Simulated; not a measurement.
## Ga15GeO24: single-point calculation (part 1 of 2)

Ga15GeO24 (defect cell, 40 atoms in the cell), computed with DFT, PBE, plane waves, PAW, spin-polarised.

The structure derives from a Materials Project entry. Figures and captions count atoms from 1; the log counts them from 0 in places.

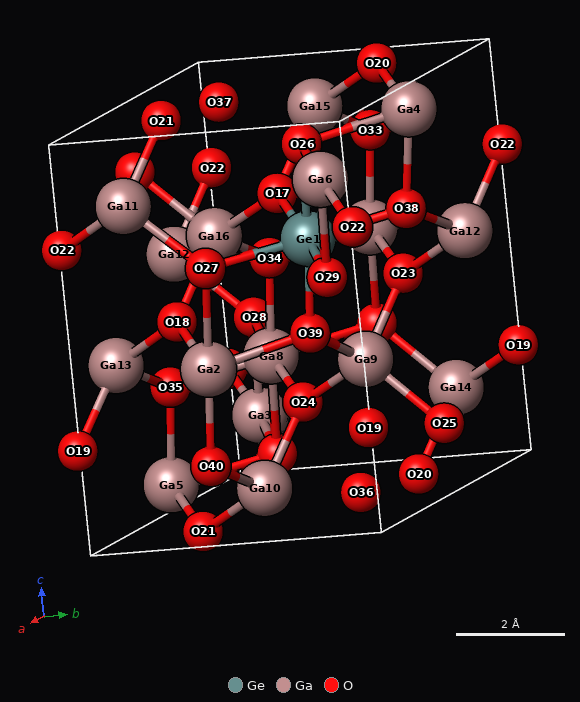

Figure 1. The structure (ball-and-stick view of the cell of the calculation, seen slightly off an axis; atoms are numbered from 1 in the order of the input).

## Input file
```yaml
crystal:
  lattice:
    - [-4.8290928726, -1.5416333221, -5.7151521963]
    - [-6.2270641854, 4.6248999662, -0.0062291904]
    - [1.3979713128, 6.1665332883, -5.7089230059]
  atoms:
    - { symbol: Ge, position: [0.6530855905, 0.6649571588, 0.6643232625], spin: 0.143 }
    - { symbol: Ga, position: [0.9028458568, 0.4149682401, 0.4112815075] }
    - { symbol: Ga, position: [0.1508939914, 0.1678781489, 0.1618111099] }
    - { symbol: Ga, position: [0.3998233403, 0.917742942, 0.9146878422] }
    - { symbol: Ga, position: [0.5988280978, 0.0832394892, 0.0877163887] }
    - { symbol: Ga, position: [0.8508624493, 0.8344677661, 0.8387512217] }
    - { symbol: Ga, position: [0.1020021784, 0.582760993, 0.5865026948] }
    - { symbol: Ga, position: [0.3493032305, 0.3339812474, 0.3366938855] }
    - { symbol: Ga, position: [0.4631970803, 0.7167960838, 0.3293656703] }
    - { symbol: Ga, position: [0.7148536518, 0.4633668367, 0.0804612746] }
    - { symbol: Ga, position: [0.9646687376, 0.2142845812, 0.8311624178] }
    - { symbol: Ga, position: [0.2145788577, 0.9660952106, 0.5780423885] }
    - { symbol: Ga, position: [0.784219395, 0.0368640286, 0.4180092456] }
    - { symbol: Ga, position: [0.03516852, 0.7848161061, 0.1708577592] }
    - { symbol: Ga, position: [0.2849445254, 0.5356035633, 0.9206041993] }
    - { symbol: Ga, position: [0.5363549827, 0.2834751313, 0.6700208803] }
    - { symbol: O, position: [0.5040530586, 0.4950521246, 0.7541936927], spin: 0.143 }
    - { symbol: O, position: [0.7515094827, 0.2422423556, 0.5057017667] }
    - { symbol: O, position: [0.0005194242, 0.9928590363, 0.2557292604] }
    - { symbol: O, position: [0.250556949, 0.7430150268, 0.0059964919] }
    - { symbol: O, position: [0.7491448405, 0.2567863484, 0.99441253] }
    - { symbol: O, position: [1.0006383931, 0.0082755038, 0.7432123821] }
    - { symbol: O, position: [0.2483838132, 0.7587258316, 0.4933235896] }
    - { symbol: O, position: [0.5005088909, 0.5082238273, 0.2448513373] }
    - { symbol: O, position: [0.4123332354, 0.9351738844, 0.1508559606] }
    - { symbol: O, position: [0.6633663118, 0.6812843412, 0.8960303278], spin: 0.143 }
    - { symbol: O, position: [0.9041068553, 0.4404273307, 0.6550688352], spin: 0.143 }
    - { symbol: O, position: [0.1616215938, 0.1864367148, 0.401407638] }
    - { symbol: O, position: [0.8315650292, 0.8135551627, 0.5977374554], spin: 0.143 }
    - { symbol: O, position: [0.0865921871, 0.5651369176, 0.3501865269] }
    - { symbol: O, position: [0.3388805953, 0.3156543247, 0.0975144013] }
    - { symbol: O, position: [0.5891912912, 0.0631803254, 0.8477990873] }
    - { symbol: O, position: [0.0737159824, 0.6020052555, 0.8161694961] }
    - { symbol: O, position: [0.322469384, 0.3481577074, 0.5695676916] }
    - { symbol: O, position: [0.5710740895, 0.0990510506, 0.3188846273] }
    - { symbol: O, position: [0.8215584601, 0.8474187762, 0.0702090803] }
    - { symbol: O, position: [0.1782852063, 0.1516438417, 0.930223227] }
    - { symbol: O, position: [0.4330569554, 0.8914359228, 0.6805544442], spin: 0.143 }
    - { symbol: O, position: [0.673777133, 0.6505301988, 0.4395406682], spin: 0.143 }
    - { symbol: O, position: [0.9274603523, 0.4024306642, 0.1805377339] }
  host:
    lattice:
      - [6.2270641854, -1.5416333221, 0.0062291904]
      - [6.2270641854, 1.5416333221, 0.0062291904]
      - [-1.3979713128, 0.0, 5.7089230059]
    atoms:
      - { symbol: Ga, position: [0.3414968568, 0.3414968568, 0.685823533] }
      - { symbol: Ga, position: [0.6585031432, 0.6585031432, 0.314176467] }
      - { symbol: Ga, position: [0.9100739524, 0.9100739524, 0.2052722472] }
      - { symbol: Ga, position: [0.0899260476, 0.0899260476, 0.7947277528] }
      - { symbol: O, position: [0.5039749288, 0.5039749288, 0.7433111683] }
      - { symbol: O, position: [0.4960250712, 0.4960250712, 0.2566888317] }
      - { symbol: O, position: [0.8263039782, 0.8263039782, 0.4356635095] }
      - { symbol: O, position: [0.1736960218, 0.1736960218, 0.5643364905] }
      - { symbol: O, position: [0.1635085016, 0.1635085016, 0.1092008774] }
      - { symbol: O, position: [0.8364914984, 0.8364914984, 0.8907991226] }
basis:
  ecutwfc: 420
  xc_grid: 2
kpoints:
  mp_grid: { grid: [2, 2, 2], shift: [0.5, 0.5, 0.5] }
hamiltonian:
  xc: pbe
scf:
  occupations: { method: gaussian, width: 0.02 }
  lower_state_search: "off"
  mixing: { algorithm: msr1, beta: 0.2, ndim: 4 }
  convergence: { dr2_threshold: 1.0e-11 }
output:
  forces: true
  eigenvalues: true
magnetization:
  spin_polarized: true
```

Launch command:
```bash
dft run input.yaml --threads 8 --pin off --max-ram 16384MiB --backend cpu --events-out ev --progress --plain --runs-dir out
```

## The program's output
```
Engine: dft, x86_64-unknown-linux-gnu
Pseudopotentials: kind: paw
Pseudopotential: Ge, paw, valence charge 14, recommended cutoff 420 eV (normal), Ge.paw
Pseudopotential: Ga, paw, valence charge 13, recommended cutoff 420 eV (normal), Ga.paw
Pseudopotential: O, paw, valence charge 6, recommended cutoff 420 eV (normal), O.paw
Functional definition: PBE
  parameter kappa = 0.804
  parameter beta = 0.06672455060314922
  exchange = pbe_x(kappa = kappa, mu = beta*pi^2/3)
  correlation = pbe_c(beta = beta)
Crystal: 40 atoms, lattice volume = 438.546 Å³
Basis set: ecut = 420 eV, 8573 PW (Γ), exchange–correlation on 108×108×120 points (8 copies of the dense FFT grid, shifted against one another)
Bands: 218, of which v1, the nominal top of the filled ones, is band 177 counted from 1 (176 counted from 0)
Symmetry: 1 space group operations
Space group: P1 (ITA 1), of the structure as read, at distance tolerance 7.6e-5 Å
Magnetic group: BNS 1.1 (UNI 1), of the structure as read, at distance tolerance 7.6e-5 Å
k-points: 4 of 8 (time reversal used)
Non-local potential: Ge, projectors of the file, l = 0: 2, l = 1: 2, l = 2: 3, l = 3: 1
Non-local potential: Ga, projectors of the file, l = 0: 2, l = 1: 2, l = 2: 3, l = 3: 1
Non-local potential: O, projectors of the file, l = 0: 2, l = 1: 2, l = 2: 1
PAW form: soft (Blöchl's): semilocal exchange-correlation on the pseudo side does not see the compensation charge
PAW one-centre angular grid: Ge, 590 points (default); XC on 64 Gauss nodes
PAW one-centre angular grid: Ga, 590 points (default); XC on 64 Gauss nodes
PAW one-centre angular grid: O, 110 points (default); XC on 64 Gauss nodes
Initial density: superposition of atomic densities (chi_scale 0.1, normalization cell, long waves kept (reshape's long-wave potential 0.13 eV rms))
Starting moments: Σ|m| = 1.001 μB on 7 of 40 sites
Initial wavefunctions: pseudopotential atomic-orbital guess
Functional: x = pbe(κ = 0.804, μ = 0.2195149727645171), c = pbe(β = 0.06672455060314922)
SCF iter   1: F=—  HF=-74679.472929 eV  |F-HF|=—  |Δ(HF+E_count)|=         —  Δρ=5.38e-2 (↑5.24e-2 ↓5.38e-2)  dr2=2.60e1  dr2_m=1.21e-1  M=0.000 μB ∫|m|=0.213 μB  β_m=0.20  ethr=3.10e-3  ⟨swp⟩=6.0  Hψ=7237  notcnv=0  defer=5
preconditioner: auto → Resta (q_TF=auto, 2.631 Å⁻¹)  ε∞=4.1  [insulator: Δε(μ)=0.228 eV  Ē_g=18.851 eV  σ=0.020 eV  W_gap=1.00  n_scr=130 (ndim 4)  ℏωp=33.3 eV  f_vac=0.000  D(μ)=0.00/eV (n_scr^D=0)  ε∞_Penn≈4.1]
spin=Collinear: Resta preconditioning applied to the charge; magnetization (m = ρ↑ − ρ↓) channel mixes plain (no charge-response kernel on spin).
SCF iter   2: F=—  HF=-74675.465226 eV  |F-HF|=—  |Δ(HF+E_count)|=    4.01e0  Δρ=4.10e-2 (↑3.99e-2 ↓4.10e-2)  dr2=1.48e1  dr2_m=8.17e-2  M=0.000 μB ∫|m|=0.180 μB  β_m=0.20  ethr=3.10e-3  ⟨swp⟩=2.0  Hψ=2054  notcnv=0  defer=286
SCF iter   3: F=—  HF=-74670.983383 eV  |F-HF|=—  |Δ(HF+E_count)|=    4.48e0  Δρ=1.31e-2 (↑1.31e-2 ↓1.31e-2)  dr2=1.30e0  dr2_m=5.49e-2  M=0.000 μB ∫|m|=0.153 μB  β_m=0.20  ethr=3.10e-3  ⟨swp⟩=3.0  Hψ=2872  notcnv=0  defer=286
SCF iter   4: F=—  HF=-74670.375598 eV  |F-HF|=—  |Δ(HF+E_count)|=   6.08e-1  Δρ=5.87e-3 (↑5.87e-3 ↓5.20e-3)  dr2=2.44e-1  dr2_m=3.70e-2  M=0.000 μB ∫|m|=0.131 μB  β_m=0.20  ethr=3.67e-4  ⟨swp⟩=2.5  Hψ=3250  notcnv=0  defer=278
SCF iter   5: F=—  HF=-74670.408590 eV  |F-HF|=—  |Δ(HF+E_count)|=   3.30e-2  Δρ=4.02e-3 (↑4.02e-3 ↓3.32e-3)  dr2=6.64e-2  dr2_m=2.50e-2  M=0.000 μB ∫|m|=0.112 μB  β_m=0.20  ethr=6.91e-5  ⟨swp⟩=2.0  Hψ=2700  notcnv=0  defer=278
SCF iter   6: F=—  HF=-74670.451850 eV  |F-HF|=—  |Δ(HF+E_count)|=   4.33e-2  Δρ=2.82e-3 (↑2.41e-3 ↓2.82e-3)  dr2=2.61e-2  dr2_m=1.70e-2  M=0.000 μB ∫|m|=0.095 μB  β_m=0.20  ethr=1.88e-5  ⟨swp⟩=2.0  Hψ=2700  notcnv=0  defer=278
SCF iter   7: F=—  HF=-74670.471413 eV  |F-HF|=—  |Δ(HF+E_count)|=   1.96e-2  Δρ=2.21e-3 (↑1.46e-3 ↓2.21e-3)  dr2=1.08e-2  dr2_m=1.16e-2  M=0.000 μB ∫|m|=0.082 μB  β_m=0.20  ethr=7.39e-6  ⟨swp⟩=3.0  Hψ=2932  notcnv=0  defer=278
SCF iter   8: F=—  HF=-74670.473940 eV  |F-HF|=—  |Δ(HF+E_count)|=   2.53e-3  Δρ=1.70e-3 (↑1.26e-3 ↓1.70e-3)  dr2=4.65e-3  dr2_m=7.96e-3  M=0.000 μB ∫|m|=0.070 μB  β_m=0.20  ethr=3.05e-6  ⟨swp⟩=2.6  Hψ=2724  notcnv=0  defer=278
Mixer restart at iter 8: flushing history
spin-set hold released at iteration 8 (site moments contracting): the magnetisation degrees of freedom join the quasi-Newton model from the next iteration; the mixer history was flushed
SCF iter   9: F=—  HF=-74670.474843 eV  |F-HF|=—  |Δ(HF+E_count)|=   9.03e-4  Δρ=1.35e-3 (↑1.07e-3 ↓1.35e-3)  dr2=2.47e-3  dr2_m=5.44e-3  M=0.000 μB ∫|m|=0.061 μB  β_m=0.59  ethr=1.32e-6  ⟨swp⟩=1.1  Hψ=1467  notcnv=0  defer=278
SCF iter  10: F=—  HF=-74670.478132 eV  |F-HF|=—  |Δ(HF+E_count)|=   3.29e-3  Δρ=2.47e-4 (↑1.94e-4 ↓2.47e-4)  dr2=1.91e-4  dr2_m=1.64e-4  M=0.000 μB ∫|m|=0.016 μB  β_m=0.65  ethr=6.98e-7  ⟨swp⟩=2.5  Hψ=2871  notcnv=0  defer=278
SCF iter  11: F=—  HF=-74670.478351 eV  |F-HF|=—  |Δ(HF+E_count)|=   2.19e-4  Δρ=6.19e-5 (↑6.19e-5 ↓4.81e-5)  dr2=2.91e-5  dr2_m=7.34e-6  M=0.000 μB ∫|m|=0.004 μB  β_m=0.82  ethr=5.42e-8  ⟨swp⟩=2.0  Hψ=2442  notcnv=0  defer=278
SCF iter  12: F=—  HF=-74670.478823 eV  |F-HF|=—  |Δ(HF+E_count)|=   4.72e-4  Δρ=3.53e-5 (↑3.18e-5 ↓3.53e-5)  dr2=1.50e-5  dr2_m=7.06e-8  M=0.000 μB ∫|m|=0.001 μB  β_m=0.69  ethr=8.23e-9  ⟨swp⟩=2.0  Hψ=3156  notcnv=0  defer=278
SCF iter  13: F=—  HF=-74670.478821 eV  |F-HF|=—  |Δ(HF+E_count)|=   2.20e-6  Δρ=6.85e-6 (↑6.00e-6 ↓6.85e-6)  dr2=5.40e-7  dr2_m=2.68e-8  M=0.000 μB ∫|m|=0.000 μB  β_m=0.84  ethr=4.26e-9  ⟨swp⟩=2.0  Hψ=2878  notcnv=0  defer=278
SCF iter  14: F=—  HF=-74670.478821 eV  |F-HF|=—  |Δ(HF+E_count)|=   4.46e-7  Δρ=3.04e-6 (↑2.57e-6 ↓3.04e-6)  dr2=8.46e-8  dr2_m=9.19e-9  M=0.000 μB ∫|m|=0.000 μB  β_m=0.92  ethr=1.53e-10  ⟨swp⟩=2.0  Hψ=2878  notcnv=0  defer=278
SCF iter  15: F=—  HF=-74670.478821 eV  |F-HF|=—  |Δ(HF+E_count)|=   9.09e-8  Δρ=2.64e-6 (↑2.64e-6 ↓2.48e-6)  dr2=8.80e-8  dr2_m=1.30e-9  M=0.000 μB ∫|m|=0.000 μB  β_m=0.73  ethr=2.40e-11  ⟨swp⟩=2.0  Hψ=2878  notcnv=0  defer=278
SCF iter  16: F=—  HF=-74670.478821 eV  |F-HF|=—  |Δ(HF+E_count)|=   2.71e-8  Δρ=5.33e-7 (↑5.33e-7 ↓5.33e-7)  dr2=1.29e-9  dr2_m=7.71e-10  M=0.000 μB ∫|m|=0.000 μB  β_m=0.86  ethr=2.40e-11  ⟨swp⟩=2.0  Hψ=2878  notcnv=0  defer=278
SCF iter  17: F=—  HF=-74670.478821 eV  |F-HF|=—  |Δ(HF+E_count)|=   2.12e-9  Δρ=3.07e-7 (↑3.07e-7 ↓2.36e-7)  dr2=8.05e-10  dr2_m=8.22e-11  M=0.000 μB ∫|m|=0.000 μB  β_m=0.81  ethr=1.00e-12  ⟨swp⟩=2.0  Hψ=2878  notcnv=0  defer=278
SCF iter  18: F=—  HF=-74670.478821 eV  |F-HF|=—  |Δ(HF+E_count)|=  2.91e-11  Δρ=2.05e-7 (↑1.59e-7 ↓2.05e-7)  dr2=3.48e-10  dr2_m=2.23e-11  M=0.000 μB ∫|m|=0.000 μB  β_m=0.72  ethr=1.00e-12  ⟨swp⟩=2.0  Hψ=2878  notcnv=0  defer=278
SCF iter  19: F=—  HF=-74670.478821 eV  |F-HF|=—  |Δ(HF+E_count)|=  5.82e-11  Δρ=6.99e-8 (↑6.99e-8 ↓6.37e-8)  dr2=4.65e-11  dr2_m=2.91e-12  M=0.000 μB ∫|m|=0.000 μB  β_m=0.69  ethr=1.00e-12  ⟨swp⟩=1.0  Hψ=1466  notcnv=0  defer=278
SCF iter  20: F=-74670.478821 eV  HF=-74670.478821 eV  |F-HF|=4.37e-11  |Δ(HF+E_count)|=    0.00e0  Δρ=1.83e-8 (↑1.42e-8 ↓1.83e-8)  dr2=3.23e-12  dr2_m=2.47e-13  M=0.000 μB ∫|m|=0.000 μB  ethr=1.00e-12  ⟨swp⟩=12.2  Hψ=9677  notcnv=0
WARN: the starting moments were not kept: the SCF closed with an absolute magnetisation of 8.6e-7 μB, where they sum to 1.001 μB in size (7 sites). That is at most 0.1 of that sum. Measured as dr2_m measures the in/out step, that magnetisation stands 4.7e-14 eV from none, at or under the dr2_threshold of 1.0e-11 eV: it is no larger than a step whose dr2_m would equal this threshold. The system may hold no moment; this SCF shows only that its start led to no more than that. To try another start: raise the starting moments (crystal.atoms[].spin, magnetization.per_species, magnetization.initial_magnetization, or on a non-collinear deck that types none of these the spinor_matrix: blocks that start its atoms; where the total moment is fixed, keep their sum and leave initial_magnetization as it is; typed ones take the place of any that the run laid by itself, positive ones on a crystal's lanthanoids without a Hubbard term where scf.initial_density.shell_occupations: [] is typed) or, if the notice of its spin-set hold's release reads "site moments contracting" or "site moments show no strong build", lengthen the hold (scf.mixing.spin_hold: { on: { confirm: 4 } }). Each may lead to a state that holds a moment. A second SCF, from the converged charge density, with the starting moments and any scf.initial_density.shell_occupations laid on it anew, would have followed, and was not run: the deck does not ask for one (magnetization.retry_lost_moments is false, the default). To let it run, set magnetization.retry_lost_moments: true and run the deck again, where that key's refused combinations let it; where memory then withholds it, that run's warning says so.
SCF 1 converged in 20 iterations: F = -74670.478821 eV  dr2 = 3.23e-12
  greatest PAW one-centre occupation: 0.999 electrons in one spin orbital (limit 2), on the Ge atom at site 0 (counted from 0), in its partial waves of l = 2
```

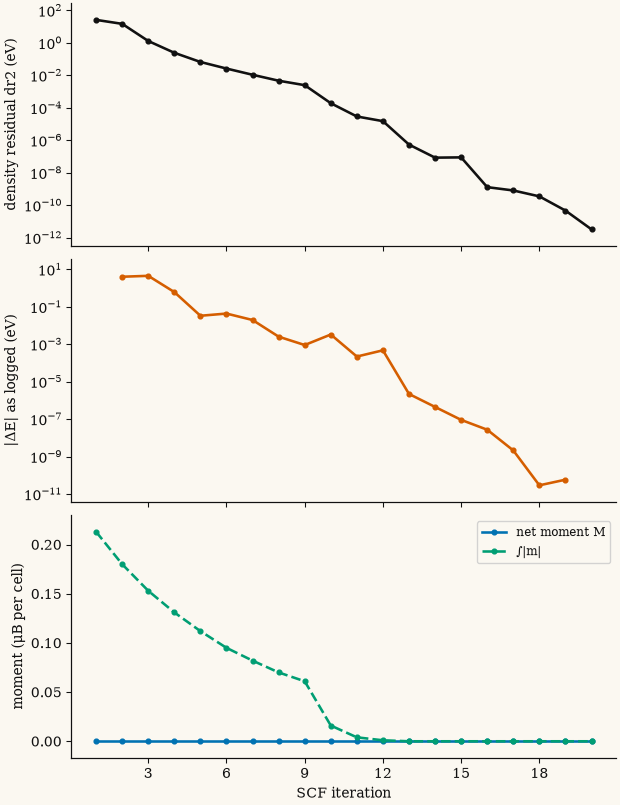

Figure 2. Convergence of the self-consistent field: density residual dr2, size of the energy change and magnetic moment against the SCF iteration. The residual falls almost steadily, with no more than small rises. The net moment stays at 0.0 μB per cell, and ∫|m| falls to zero.

```
SCF converged after 20 iterations
Magnetization: 0.0000 μB (176.5000 up, 176.5000 down)
Absolute magnetization: 0.0000 μB (∫|ρ↑−ρ↓|, with the PAW one-centre terms)
Spin contamination: 0.0000 ħ² per cell (⟨S²⟩ above its minimum at these occupations)
Per-site moments (μB) at R_I (Å): [(1.642860262515895e-8, 0.7899275709541851), (2.032610763263427e-9, 0.806590645559435), (-6.527522803616578e-10, 0.8118023829054614), (2.038993978103525e-9, 0.8066230504707713), (-1.1690049040676355e-9, 0.8097045216849467), (1.541114690352759e-9, 0.8070258182073565), (1.4382034002382275e-9, 0.8070214356255908), (-1.0799852895640636e-9, 0.810073183358958), (7.900200089220122e-10, 0.7668048338856592), (1.0788225702167836e-9, 0.7658904137663854), (1.0220096485799238e-9, 0.7653916305596892), (7.70221376011539e-10, 0.7668921907494076), (1.233239786633334e-9, 0.7645151979566701), (-6.375357113980586e-10, 0.7684417337446374), (3.7307500394571395e-10, 0.767632132350594), (1.0398399487610896e-10, 0.7676880956839409), (-3.0135245286806647e-8, 0.7796501947423397), (1.1029974604406016e-8, 0.7680899390661683), (4.8031432479143785e-9, 0.7667377974926716), (6.837068483938832e-9, 0.7679318575782265), (1.0315806059777748e-8, 0.7668735477704102), (1.0588710114975994e-8, 0.767631435798719), (1.183859703475153e-8, 0.7668048338856592), (8.711041549359493e-9, 0.7668412897614661), (4.628846863093475e-9, 0.7796183605527177), (-6.34798919469885e-8, 0.7913267896824953), (-6.246556063146211e-8, 0.791335726269023), (4.274746669669571e-9, 0.7798229908583806), (-5.941008172953579e-8, 0.7907476421419375), (1.1547778554193468e-8, 0.7838088864505347), (4.31740822499665e-9, 0.7798596274984528), (1.565790669043128e-8, 0.7820421121721868), (1.6372771240448107e-8, 0.767632132350594), (8.098223702941334e-9, 0.7676880956839409), (5.391801272607343e-9, 0.7645151979566701), (4.76981542634344e-9, 0.768746367031417), (5.324074547677506e-9, 0.7653916305596892), (-4.495205285324564e-8, 0.7786888575112471), (-4.359748523725507e-8, 0.7784691270393431), (5.020524661696382e-9, 0.7658904137663854)]
Free energy (F): -74670.478821 eV
Harris-Foulkes:  -74670.478821 eV  (|F-HF|=4.37e-11)
Internal energy: -74670.478821 eV  (E = F + TS)
E sigma→0 (E₀):  -74670.478821 eV
Fermi energy:    11.000407 eV
--- Per-component energies (eV) ---
  E_band       = -667.725693
  E_kinetic    = 6056.600777
  E_local      = -37469.015456  (includes V_loc(G=0)·N_el)
  E_nonlocal   = 8065.078350
  E_hartree    = 16708.334605
  E_xc         = -2853.690168
  E_vxc        = -3163.100668  (∫ρ·V_xc dr)
  E_paw        = -35786.417277  (= ΣΔE_a)
  E_vpaw       = -7574.015486  (= ΣTr[D̂ρ^β])
  E_aug_tail   = 0.057563  (compensation charges beyond the density's cutoff)
  E_ewald      = -29391.427217
  E_smearing   = -0.000000  (= −TS)
  E_closure    = -0.000000  (closes the sum)
  Σ components = -74670.478821   (vs F -74670.478821, Δ=0.00e0)
```

The run behind this (40 atoms in its input) took 24 s (wall time) on 8 threads of Intel Xeon Platinum 8259CL (Skylake/Cascade Lake), with a peak memory of 3.6 GiB. The machine was shared, so the time is rough. The program was a development build.
